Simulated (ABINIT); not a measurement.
# Sr3BiN (Pm-3m): G0W0 with ABINIT, start to end, part 2 of 3

Wanted: ground state, empty states, screening and self-energy for Sr3BiN (Pm-3m).

ABINIT 10.8.3; LDA and many-body steps on it, plane waves. Known limits of the many-body steps: not at the basis limit; model gap, bands may invert with spin-orbit coupling; screening runs away on this mesh; no spin-orbit coupling; coarse k mesh.

So far. Step 2 (Ground state): The gap is direct, at Γ.

## (3) Bands along the symmetry lines

Level of this step: DFT, LDA, plane waves, norm-conserving pseudopotentials (ABINIT).

Levels along a band path, at the cheap level, show where the edges lie and whether the meshes to come will hold them.

run.abi reads:

```
acell 3*1.0 Angstrom
rprim 
  5.234939930000 0.000000000000 0.000000000000
  0.000000000000 5.234939930000 0.000000000000
  0.000000000000 0.000000000000 5.234939930000
ntypat 3
znucl 38 83 7
natom 5
typat 1 1 1 2 3
xred 
  0.500000000000 0.500000000000 0.000000000000
  0.000000000000 0.500000000000 0.500000000000
  0.500000000000 0.000000000000 0.500000000000
  0.000000000000 0.000000000000 0.000000000000
  0.500000000000 0.500000000000 0.500000000000
pp_dirpath "pseudos"
pseudos "Sr.upf, Bi.upf, N.upf"
ecut 36
iscf -2
irdden 1
kptopt 0
nkpt 50
kpt 
  0.00000000 0.00000000 0.00000000
  0.00000000 0.06250000 0.00000000
  0.00000000 0.12500000 0.00000000
  0.00000000 0.18750000 0.00000000
  0.00000000 0.25000000 0.00000000
  0.00000000 0.31250000 0.00000000
  0.00000000 0.37500000 0.00000000
  0.00000000 0.43750000 0.00000000
  0.00000000 0.50000000 0.00000000
  0.06250000 0.50000000 0.00000000
  0.12500000 0.50000000 0.00000000
  0.18750000 0.50000000 0.00000000
  0.25000000 0.50000000 0.00000000
  0.31250000 0.50000000 0.00000000
  0.37500000 0.50000000 0.00000000
  0.43750000 0.50000000 0.00000000
  0.50000000 0.50000000 0.00000000
  0.43750000 0.43750000 0.00000000
  0.37500000 0.37500000 0.00000000
  0.31250000 0.31250000 0.00000000
  0.25000000 0.25000000 0.00000000
  0.18750000 0.18750000 0.00000000
  0.12500000 0.12500000 0.00000000
  0.06250000 0.06250000 0.00000000
  0.00000000 0.00000000 0.00000000
  0.06250000 0.06250000 0.06250000
  0.12500000 0.12500000 0.12500000
  0.18750000 0.18750000 0.18750000
  0.25000000 0.25000000 0.25000000
  0.31250000 0.31250000 0.31250000
  0.37500000 0.37500000 0.37500000
  0.43750000 0.43750000 0.43750000
  0.50000000 0.50000000 0.50000000
  0.43750000 0.50000000 0.43750000
  0.37500000 0.50000000 0.37500000
  0.31250000 0.50000000 0.31250000
  0.25000000 0.50000000 0.25000000
  0.18750000 0.50000000 0.18750000
  0.12500000 0.50000000 0.12500000
  0.06250000 0.50000000 0.06250000
  0.00000000 0.50000000 0.00000000
  0.50000000 0.50000000 0.50000000
  0.50000000 0.50000000 0.43750000
  0.50000000 0.50000000 0.37500000
  0.50000000 0.50000000 0.31250000
  0.50000000 0.50000000 0.25000000
  0.50000000 0.50000000 0.18750000
  0.50000000 0.50000000 0.12500000
  0.50000000 0.50000000 0.06250000
  0.50000000 0.50000000 0.00000000
istwfk *1
nband 36
nbdbuf 2
tolwfr 1e-08
nstep 40
prtwf 0
prtvol 0
indata_prefix "in"
outdata_prefix "out"
tmpdata_prefix "tmp"
```

The run is started by

```
OMP_NUM_THREADS=1 mpirun -n 4 abinit run.abi > log
```

Numbers of over 12 decimals in the logs are rounded to 6 here.

The log of the run:

```text
.Version 10.8.3 of ABINIT. v10.8.2 released Aug 2026.

 Symmetries : space group Pm -3 m (#221); Bravais cP (primitive cubic)
[... echo of the input left out ...]
== DATASET  1 ==================================================================
-   mpi_nproc: 4, omp_nthreads: 1 (-1 if OMP is not activated)

--- !DatasetInfo
iteration_state: {dtset: 1, }
dimensions: {natom: 5, nkpt: 50, mband: 36, nsppol: 1, nspinor: 1, nspden: 1, mpw: 10026, }
cutoff_energies: {ecut:  36.0, pawecutdg:  -1.0, }
electrons: {nelect:   5.80000000E+01, charge:   0.00000000E+00, occopt:   1.00000000E+00, tsmear:   1.00000000E-02, }

 Real(R)+Recip(G) space primitive vectors, cartesian coordinates (Bohr,Bohr^-1):
 R(1)=  9.8926028  0.0000000  0.0000000  G(1)=  0.1010856  0.0000000  0.0000000
 R(2)=  0.0000000  9.8926028  0.0000000  G(2)=  0.0000000  0.1010856  0.0000000
 R(3)=  0.0000000  0.0000000  9.8926028  G(3)=  0.0000000  0.0000000  0.1010856
 Unit cell volume ucvol=  9.6812561E+02 bohr^3
 Angles (23,13,12)=  9.00000000E+01  9.00000000E+01  9.00000000E+01 degrees

 getcut: wavevector=  0.0000  0.0000  0.0000  ngfft=  54  54  54
         ecut(hartree)=     36.000   => boxcut(ratio)=   2.02100

--- Pseudopotential description ------------------------------------------------
- Sr Generated using ONCVPSP code by D. R. Hamann
- 38.00000  10.00000  180309                  znucl, zion, pspdat
12 -1012 2 -1 1812                            pspcod,pspxc,lmax,lloc,mmax
     nproj     2     2     2
  pspatm : epsatm=   12.22067766
         --- l  ekb(1:nproj) -->
             0   10.067142    1.054393
             1    7.520551    1.675795
             2    4.085003    0.971115
 pspatm: atomic psp has been read  and splines computed

- Bi Generated using ONCVPSP code by D. R. Hamann
- 83.00000  23.00000  180309                  znucl, zion, pspdat
12 -1012 2 -1 1454                            pspcod,pspxc,lmax,lloc,mmax
     nproj     2     2     2
  pspatm : epsatm=   28.50282335
         --- l  ekb(1:nproj) -->
[...]
pspatm: atomic psp has been read  and splines computed

- N Generated using ONCVPSP code by D. R. Hamann
-  7.00000   5.00000  180309                  znucl, zion, pspdat
12 -1012 1 -1 1058                            pspcod,pspxc,lmax,lloc,mmax
     nproj     2     2     0
  pspatm : epsatm=    5.30777321
         --- l  ekb(1:nproj) -->
[...]
pspatm: atomic psp has been read  and splines computed

--------------------------------------------------------------------------------

================================================================================
 prteigrs : about to open file out_EIG
 Non-SCF case, kpt    1 (  0.00000  0.00000  0.00000), residuals and eigenvalues=
  2.90E-09  1.45E-09  2.58E-09  4.35E-09  4.41E-09  3.41E-09  6.32E-09  1.83E-09
  3.12E-09  3.27E-09  2.31E-09  3.54E-09  2.05E-09  5.49E-09  8.04E-09  3.20E-09
[...]
9.33E-09  6.90E-09  2.03E-08  2.30E-04
[...]
Non-SCF case, kpt   49 (  0.50000  0.50000  0.06250), residuals and eigenvalues=
[...]
Non-SCF case, kpt   50 (  0.50000  0.50000  0.00000), residuals and eigenvalues=
[...]
1.5581E-01  2.0277E-01  2.0281E-01  2.0281E-01  2.2235E-01  3.2947E-01
  3.5995E-01  3.5995E-01  3.6109E-01  3.6109E-01  3.6980E-01  3.9900E-01

--- !ResultsGS
iteration_state: {dtset: 1, }
comment   : Summary of ground state results
lattice_vectors:
- [  9.8926028,   0.0000000,   0.0000000, ]
- [  0.0000000,   9.8926028,   0.0000000, ]
- [  0.0000000,   0.0000000,   9.8926028, ]
lattice_lengths: [   9.89260,    9.89260,    9.89260, ]
lattice_angles: [ 90.000,  90.000,  90.000, ] # degrees, (23, 13, 12)
lattice_volume:   9.6812561E+02
convergence: {deltae:  0.000E+00, res2:  0.000E+00, residm:  9.971E-09, diffor:  0.000E+00, }
etotal    :  -3.45529913E+02
entropy   :   0.00000000E+00
fermie    :   2.56169248E-01
cartesian_stress_tensor: null
pressure_GPa: null
xred      :
- [  5.0000E-01,   5.0000E-01,   0.0000E+00, Sr]
- [  0.0000E+00,   5.0000E-01,   5.0000E-01, Sr]
- [  5.0000E-01,   0.0000E+00,   5.0000E-01, Sr]
- [  0.0000E+00,   0.0000E+00,   0.0000E+00, Bi]
- [  5.0000E-01,   5.0000E-01,   5.0000E-01,  N]
cartesian_forces: null
force_length_stats: {min: null, max: null, mean: null, }

 Integrated electronic density in atomic spheres:
 ------------------------------------------------
 Atom  Sphere_radius  Integrated_density
[...]
================================================================================

 ----iterations are completed or convergence reached----

 Mean square residual over all n,k,spin=   51.711E-10; max=  99.711E-10
 reduced coordinates (array xred) for    5 atoms
[...]
0.000000000000      0.000000000000      0.000000000000
       0.500000000000      0.500000000000      0.500000000000

 cartesian coordinates (angstrom) at end:
[...]
length scales=  1.889726125908  1.889726125908  1.889726125908 bohr
              =  1.000000000000  1.000000000000  1.000000000000 angstroms
 prteigrs : about to open file out_EIG
 Eigenvalues (hartree) for nkpt=  50  k points:
 kpt#   1, nband= 36, wtk=  1.00000, kpt=  0.0000  0.0000  0.0000 (reduced coord)
[...]
kpt#   2, nband= 36, wtk=  1.00000, kpt=  0.0000  0.0625  0.0000 (reduced coord)
[...]
kpt#   3, nband= 36, wtk=  1.00000, kpt=  0.0000  0.1250  0.0000 (reduced coord)
[...]
kpt#  49, nband= 36, wtk=  1.00000, kpt=  0.5000  0.5000  0.0625 (reduced coord)
[...]
0.36247    0.36247    0.36995    0.39933
 kpt#  50, nband= 36, wtk=  1.00000, kpt=  0.5000  0.5000  0.0000 (reduced coord)
[...]
-0.37323   -0.37323   -0.36493   -0.36436   -0.35379   -0.13968   -0.10952    0.15581
   0.15581    0.20277    0.20281    0.20281    0.22235    0.32947    0.35995    0.35995
   0.36109    0.36109    0.36980    0.39900

== END DATASET(S) ==============================================================
================================================================================

 -outvars: echo values of variables after computation  --------
            nband          36
             nkpt          50
          spgroup         221
 [... the other variables as echoed above ...]

 Calculation completed.
```

Elapsed: 92 s, on 4 MPI ranks of Arm Neoverse V1, shared host; peak memory 0.58 GiB.

Numbers from this step:

```
gap                        : 0.2585 eV
k of the valence top       : 0, 0, 0
k of the conduction bottom : 0, 0, 0
least direct gap           : 0.2585 eV
```

The gap is 0.259 eV, as in the run before at this level.

Electronic bands along the path, in eV, zero at the top of the highest filled band:

```
    point  band 26  band 27  band 28  band 29  band 30  band 31  band 32  band 33
        Γ    -0.90     0.00     0.00     0.00     0.26     0.26     0.29     1.32
        X    -1.20    -1.20    -0.65    -0.65     1.48     1.60     1.86     2.78
        M    -1.45    -1.45    -1.45    -0.92     1.99     2.82     2.82     2.85
        Γ    -0.90     0.00     0.00     0.00     0.26     0.26     0.29     1.32
        R    -2.38    -1.51    -1.51    -1.51     1.82     1.82     1.82     2.81
        X    -1.20    -1.20    -0.65    -0.65     1.48     1.60     1.86     2.78
jump to R    -2.38    -1.51    -1.51    -1.51     1.82     1.82     1.82     2.81
        M    -1.45    -1.45    -1.45    -0.92     1.99     2.82     2.82     2.85
```

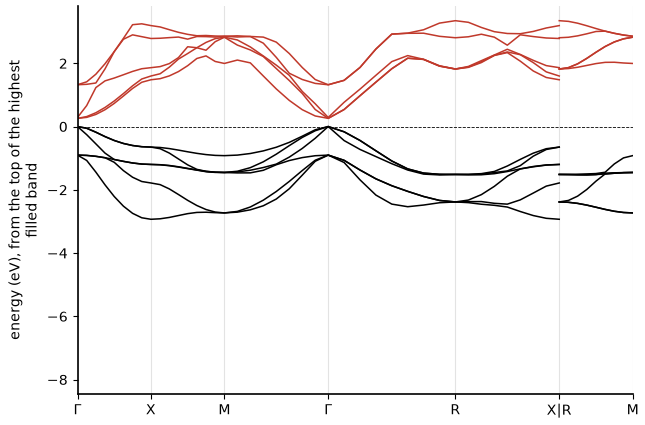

Electronic bands along the path; lines of filled and empty bands in two colours.

## (4) Empty states on the mesh, 2×2×2 mesh, 177 bands

The sums over transitions need many empty states on a uniform mesh; this step solves for them.

run.abi reads:

```
acell 3*1.0 Angstrom
rprim 
  5.234939930000 0.000000000000 0.000000000000
  0.000000000000 5.234939930000 0.000000000000
  0.000000000000 0.000000000000 5.234939930000
ntypat 3
znucl 38 83 7
natom 5
typat 1 1 1 2 3
xred 
  0.500000000000 0.500000000000 0.000000000000
  0.000000000000 0.500000000000 0.500000000000
  0.500000000000 0.000000000000 0.500000000000
  0.000000000000 0.000000000000 0.000000000000
  0.500000000000 0.500000000000 0.500000000000
pp_dirpath "pseudos"
pseudos "Sr.upf, Bi.upf, N.upf"
ecut 36
ngkpt 2 2 2
nshiftk 1
shiftk 0 0 0
kptopt 1
chksymbreak 0
iscf -2
irdden 1
istwfk *1
nband 177
nbdbuf 16
tolwfr 1e-09
nstep 60
prtvol 0
indata_prefix "in"
outdata_prefix "out"
tmpdata_prefix "tmp"
```

The log of the run:

```text
.Version 10.8.3 of ABINIT. v10.8.2 released Aug 2026.

 Symmetries : space group Pm -3 m (#221); Bravais cP (primitive cubic)
[... echo of the input left out ...]
== DATASET  1 ==================================================================
-   mpi_nproc: 4, omp_nthreads: 1 (-1 if OMP is not activated)

--- !DatasetInfo
iteration_state: {dtset: 1, }
dimensions: {natom: 5, nkpt: 4, mband: 177, nsppol: 1, nspinor: 1, nspden: 1, mpw: 10026, }
cutoff_energies: {ecut:  36.0, pawecutdg:  -1.0, }
electrons: {nelect:   5.80000000E+01, charge:   0.00000000E+00, occopt:   1.00000000E+00, tsmear:   1.00000000E-02, }

 Real(R)+Recip(G) space primitive vectors, cartesian coordinates (Bohr,Bohr^-1):
 R(1)=  9.8926028  0.0000000  0.0000000  G(1)=  0.1010856  0.0000000  0.0000000
 R(2)=  0.0000000  9.8926028  0.0000000  G(2)=  0.0000000  0.1010856  0.0000000
 R(3)=  0.0000000  0.0000000  9.8926028  G(3)=  0.0000000  0.0000000  0.1010856
 Unit cell volume ucvol=  9.6812561E+02 bohr^3
 Angles (23,13,12)=  9.00000000E+01  9.00000000E+01  9.00000000E+01 degrees

 getcut: wavevector=  0.0000  0.0000  0.0000  ngfft=  54  54  54
         ecut(hartree)=     36.000   => boxcut(ratio)=   2.02100

--- Pseudopotential description ------------------------------------------------
- Sr Generated using ONCVPSP code by D. R. Hamann
- 38.00000  10.00000  180309                  znucl, zion, pspdat
12 -1012 2 -1 1812                            pspcod,pspxc,lmax,lloc,mmax
     nproj     2     2     2
  pspatm : epsatm=   12.22067766
         --- l  ekb(1:nproj) -->
             0   10.067142    1.054393
             1    7.520551    1.675795
             2    4.085003    0.971115
 pspatm: atomic psp has been read  and splines computed

- Bi Generated using ONCVPSP code by D. R. Hamann
- 83.00000  23.00000  180309                  znucl, zion, pspdat
12 -1012 2 -1 1454                            pspcod,pspxc,lmax,lloc,mmax
     nproj     2     2     2
  pspatm : epsatm=   28.50282335
         --- l  ekb(1:nproj) -->
[...]
pspatm: atomic psp has been read  and splines computed

- N Generated using ONCVPSP code by D. R. Hamann
-  7.00000   5.00000  180309                  znucl, zion, pspdat
12 -1012 1 -1 1058                            pspcod,pspxc,lmax,lloc,mmax
     nproj     2     2     0
  pspatm : epsatm=    5.30777321
         --- l  ekb(1:nproj) -->
[...]
pspatm: atomic psp has been read  and splines computed

--------------------------------------------------------------------------------

================================================================================
 prteigrs : about to open file out_EIG
 Non-SCF case, kpt    1 (  0.00000  0.00000  0.00000), residuals and eigenvalues=
  5.83E-10  2.79E-10  2.25E-10  3.23E-10  7.36E-10  7.85E-10  9.08E-10  3.66E-10
  3.57E-10  8.12E-10  5.14E-10  4.80E-10  4.36E-10  4.76E-10  8.89E-10  4.63E-10
  5.58E-10  8.32E-10  3.65E-10  6.76E-10  8.15E-10  2.78E-10  2.82E-10  1.32E-10
[...]
4.68E-05
 -5.3484E+00 -3.0675E+00 -3.0675E+00 -3.0675E+00 -1.0301E+00 -1.0265E+00
 -1.0265E+00 -5.4174E-01 -5.4174E-01 -5.4174E-01 -5.4156E-01 -5.4156E-01
 -3.8127E-01 -3.8127E-01 -3.8127E-01 -3.7147E-01 -3.7147E-01 -3.7147E-01
[...]
1.9519E+00  1.9609E+00  1.9609E+00  1.9609E+00  1.9713E+00  1.9713E+00
  1.9713E+00  2.0037E+00  2.0037E+00  2.0037E+00  2.0310E+00  2.0321E+00
[...]
prteigrs : prtvol=0 or 1, do not print more k-points.

--- !ResultsGS
iteration_state: {dtset: 1, }
comment   : Summary of ground state results
lattice_vectors:
- [  9.8926028,   0.0000000,   0.0000000, ]
- [  0.0000000,   9.8926028,   0.0000000, ]
- [  0.0000000,   0.0000000,   9.8926028, ]
lattice_lengths: [   9.89260,    9.89260,    9.89260, ]
lattice_angles: [ 90.000,  90.000,  90.000, ] # degrees, (23, 13, 12)
lattice_volume:   9.6812561E+02
convergence: {deltae:  0.000E+00, res2:  0.000E+00, residm:  9.964E-10, diffor:  0.000E+00, }
etotal    :  -3.45529913E+02
entropy   :   0.00000000E+00
fermie    :   2.56169248E-01
cartesian_stress_tensor: null
pressure_GPa: null
xred      :
- [  5.0000E-01,   5.0000E-01,   0.0000E+00, Sr]
- [  0.0000E+00,   5.0000E-01,   5.0000E-01, Sr]
- [  5.0000E-01,   0.0000E+00,   5.0000E-01, Sr]
- [  0.0000E+00,   0.0000E+00,   0.0000E+00, Bi]
- [  5.0000E-01,   5.0000E-01,   5.0000E-01,  N]
cartesian_forces: null
force_length_stats: {min: null, max: null, mean: null, }

 Integrated electronic density in atomic spheres:
 ------------------------------------------------
 Atom  Sphere_radius  Integrated_density
[...]
================================================================================

 ----iterations are completed or convergence reached----

 Mean square residual over all n,k,spin=   44.684E-11; max=  99.642E-11
 reduced coordinates (array xred) for    5 atoms
[...]
0.000000000000      0.000000000000      0.000000000000
       0.500000000000      0.500000000000      0.500000000000

 cartesian coordinates (angstrom) at end:
    1      2.617470     2.617470     0.000000
    2      0.000000     2.617470     2.617470
    3      2.617470     0.000000     2.617470
    4      0.000000     0.000000     0.000000
    5      2.617470     2.617470     2.617470
 length scales=  1.889726125908  1.889726125908  1.889726125908 bohr
              =  1.000000000000  1.000000000000  1.000000000000 angstroms
 prteigrs : about to open file out_EIG
 Eigenvalues (hartree) for nkpt=   4  k points:
 kpt#   1, nband=177, wtk=  0.12500, kpt=  0.0000  0.0000  0.0000 (reduced coord)
[...]
1.95193    1.95193    1.95193    1.96087    1.96087    1.96087    1.97126    1.97126
   1.97126    2.00371    2.00371    2.00372    2.03100    2.03207    2.04464    2.04521
   2.04872
 prteigrs : prtvol=0 or 1, do not print more k-points.

== END DATASET(S) ==============================================================
================================================================================

 -outvars: echo values of variables after computation  --------
            nband         177
             nkpt           4
          spgroup         221
 [... the other variables as echoed above ...]

 Calculation completed.
```

Run time: 82 s. Hardware: 4 MPI ranks; peak memory 0.5 GiB.

Numbers from this step:

```yaml
gap: 0.2585 eV
k_of_the_valence_top: 0, 0, 0
k_of_the_conduction_bottom: 0, 0, 0
least_direct_gap: 0.2585 eV
k_points_computed: 4
lowest_point_of_the_top_converged_band_above_the_valence_top: 45.74 eV
```

On this mesh the gap is 0.259 eV.

## (5) Screening, 2×2×2 mesh, 161 bands, screening to 130.6 eV

The RPA dielectric matrix is built and inverted for each q.

This step: RPA screening on LDA, plane waves, norm-conserving pseudopotentials.

Edit run.abi of step 4 so:

```diff
@@ -23,10 +23,11 @@
 chksymbreak 0
-iscf -2
-irdden 1
 istwfk *1
-nband 177
-nbdbuf 16
-tolwfr 1e-09
-nstep 60
-prtvol 0
+occopt 1
+irdwfk 1
+optdriver 3
+nband 161
+ecuteps 4.8
+inclvkb 2
+awtr 1
+symchi 1
 indata_prefix "in"
```

The log of the run:

```text
.Version 10.8.3 of ABINIT. v10.8.2 released Aug 2026.

 Symmetries : space group Pm -3 m (#221); Bravais cP (primitive cubic)
[... echo of the input left out ...]
== DATASET  1 ==================================================================
-   mpi_nproc: 4, omp_nthreads: 1 (-1 if OMP is not activated)

--- !DatasetInfo
iteration_state: {dtset: 1, }
dimensions: {natom: 5, nkpt: 4, mband: 161, nsppol: 1, nspinor: 1, nspden: 1, mpw: 10026, }
cutoff_energies: {ecut:  36.0, pawecutdg:  -1.0, }
electrons: {nelect:   5.80000000E+01, charge:   0.00000000E+00, occopt:   1.00000000E+00, tsmear:   1.00000000E-02, }

 SCREENING: Calculation of the susceptibility and dielectric matrices

 Based on a program developped by R.W. Godby, V. Olevano, G. Onida, and L. Reining.
 Incorporated in ABINIT by V. Olevano, G.-M. Rignanese, and M. Torrent.
.Using double precision arithmetic ; gwpc =  8

[... cell and pseudopotentials left out ...]
--------------------------------------------------------------------------------

 ==== K-mesh for the wavefunctions ====
 Number of points in the irreducible wedge :     4
[... list of points left out ...]
 Together with 48 symmetry operations and time-reversal symmetry
 yields     8 points in the full Brillouin Zone.

 ==== Q-mesh for the screening function ====
 Number of points in the irreducible wedge :     4
[... list of points left out ...]
 Together with 48 symmetry operations and time-reversal symmetry
 yields     8 points in the full Brillouin Zone.

 setmesh: FFT mesh size selected  =    40x   40x   40
          total number of points  =        64000

 vcoul_init : cutoff-mode = AUXILIARY_FUNCTION
 q-points for optical limit:   1
     1)      0.000010    0.000020    0.000030

- screening: taking advantage of time-reversal symmetry
- Maximum band index for partially occupied states nbvw = 29
- Remaining bands to be divided among processors   nbcw = 132
- Number of bands treated by each node ~33

 Number of electrons calculated from density =   58.0000; Expected =   58.0000
 average of density, n =  0.059910
 r_s =    1.5854
 omega_plasma =   23.6104 [eV]

 calculating chi0 at frequencies [eV] :
  1    0.000000E+00    0.000000E+00
  2    0.000000E+00    2.361042E+01

--------------------------------------------------------------------------------
  q-point number  1        q = ( 0.000000, 0.000000, 0.000000) [r.l.u.]
--------------------------------------------------------------------------------
[... chi0 elements left out ...]
 For q-point:  0.000010 0.000020 0.000030
  dielectric constant = 762.7184
  dielectric constant without local fields = 877.4727

  Average fulfillment of the sum rule on Im[epsilon] for q-point    1 :     67.40  [%]
[... wings left out ...]
  q-point number  2        q = ( 0.500000, 0.000000, 0.000000) [r.l.u.]
--------------------------------------------------------------------------------
[... chi0 elements left out ...]
  Average fulfillment of the sum rule on Im[epsilon] for q-point    2 :     74.18  [%]

 [... 2 further q-points ...]
```

Elapsed: 55 s, on 4 MPI ranks; peak memory 1.8 GiB.

This step gave:

```yaml
eps_infinity_with_local_fields_on_this_mesh_along_the_program_s_q_direction: 762.7
the_same_without_local_fields: 877.5
plasma_frequency: 23.61 eV
plane_waves_in_the_screening_matrix: 461
```

Local fields lower ε∞ by 13 %. The value itself is an artefact of the mesh, where one narrow direct gap carries too much weight.

[end of part 2 of 3]

[Paths, hosts, dates, memory and timing lines, banners, echoed tables and standing remarks are left out of the program output.]

[Logs are printed without paths, hosts, clocks, repeated set-up lines and the standing remarks that a program may print on its own settings, such as how far it seeks lower states.]

[Runs of the session that timed out or met a known fault of the program may be left out.]

[Hosts, paths, dates, database ids (printed as entryN), source tags and the programs' standing remarks are cut or masked in the printed files.]

[G0W0 gaps are taken among the corrected bands and points alone; a level outside them can change the order at an edge.]

[Where the unnamed code stands beside ABINIT at settings called matched, ABINIT's density can come from a denser mesh and the files from another edition; pairs whose starting gaps differed by over 0.03 eV were left out, so agreement reads better than it is.]
